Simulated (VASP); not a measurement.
# Density of states of TiAl

TiAl, cubic, space group Pm3̄m (No. 221); a = 3.172 Å. Computed with r²SCAN in VASP (12 × 12 × 12 k-points). The cell was relaxed with r²SCAN. Zero is the Fermi level.

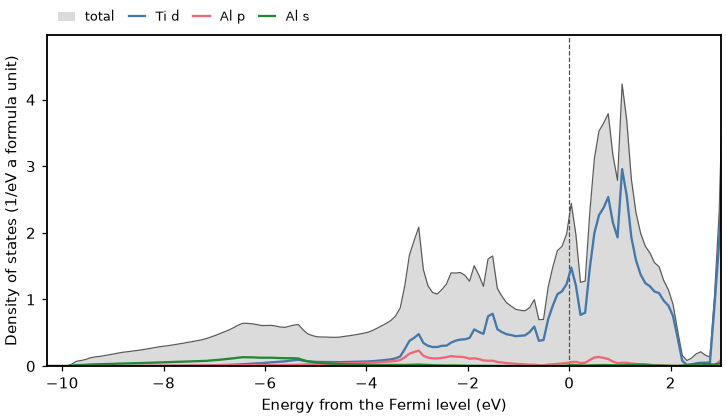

The density of states at the Fermi level is 2.2 per eV and formula unit; within 0.3 eV of it the states are mostly Ti d (about 60 %). That is more than the 1.2 that the 2 eV below average. The filled states reach without a break from zero down to about −9.8 eV and hold 7 electrons a formula unit. The run's other 8 electrons a formula unit lie deeper. Shares are parts of the total, and like the curves by orbital they count only what lies inside spheres round the atoms. The structure is taken as given: this run doesn't tell whether it is the form that the compound takes at room conditions.

The run (VASP, SCF and DOS, r2SCAN, TiAl, 2 atoms, k-mesh 12×12×12, cutoff 400 eV) took 25 s on 2 MPI ranks of Intel Xeon 6975P-C (Granite Rapids), shared host.
